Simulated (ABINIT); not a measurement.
```cif
data_structure
_symmetry_space_group_name_H-M 'P 1'
_symmetry_Int_Tables_number 1
_cell_length_a 2.8401
_cell_length_b 2.8459
_cell_length_c 2.8555
_cell_angle_alpha 61.181
_cell_angle_beta 89.753
_cell_angle_gamma 60.386
_cell_volume 16.73
loop_
_atom_site_label
_atom_site_type_symbol
_atom_site_fract_x
_atom_site_fract_y
_atom_site_fract_z
_atom_site_occupancy
Ti1 Ti 0.50000 0.50000 0.00000 1
```

Space group P-1; spin-polarised.

Method: ABINIT, Kohn-Sham DFT of a periodic cell, SOGGA, JTH PAW PBE v2.0.

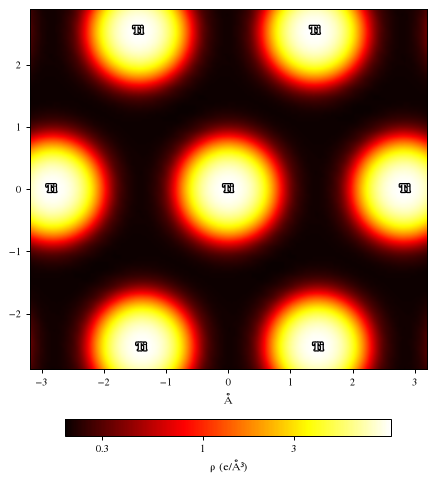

Ti. Valence charge density (pseudo) on the (011) plane of the conventional cell.

In a PAW calculation such maps are meaningful between the atoms, not at the nuclei.

**What do the fields say about this system?**

- Atoms in the plane: Ti.
- Ti–Ti (2.84 Å): ρ at the midpoint is about 0.2 e/Å³.
- Ti–Ti (2.90 Å): ρ at the midpoint is about 0.2 e/Å³.
- Between the atoms the lowest density in this plane is 0.19 e/Å³.

Cost: the SOGGA single point behind this took 1.7 min of wall time on one thread of Arm Neoverse V2. Command: `abinit run.abi > log 2>&1`. The host was shared with other jobs, which can slow a run.
